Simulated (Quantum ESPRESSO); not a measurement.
# The band structure of TlCl

TlCl in the cubic space group Pm3̄m, a = 3.834 Å. The bands below were computed with PBE and spin–orbit coupling in Quantum ESPRESSO (a plane-wave cutoff of 844 eV and 8 × 8 × 8 k-points). Zero is the top of the valence band.

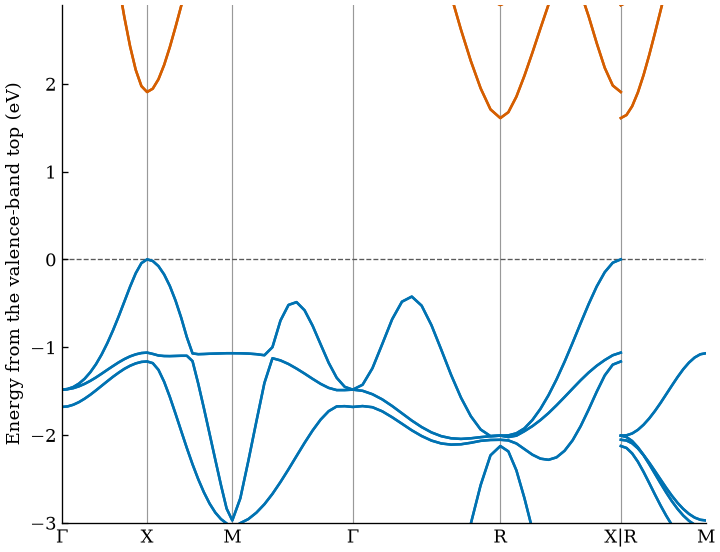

## Exercises

1. Where on the path is the highest filled state?
2. Where does the lowest empty state lie?
3. Is the gap on this path direct, and how large is it?

## Answers

1. At X.
2. At R.
3. Indirect, 1.61 eV; the smallest vertical gap is 1.91 eV.

PBE as a rule gives too small a gap, so the measured one is probably larger.

Wall times in the study that this comes from, which may hold more runs than are used here (Quantum ESPRESSO's pw.x, PBE, spin-orbit, TlCl, 2 atoms, cutoff 843.6 eV), all on 4 MPI ranks of Arm Neoverse V1, shared host:

| run | k-mesh | wall time |
| --- | --- | --- |
| SCF | 8×8×8 | 33 s |
| bands at fixed density | – | 91 s |

Each time is that of one step. Some steps read the files of earlier runs, which need not all be listed here.

[This study's Quantum ESPRESSO runs used version 7.5.]
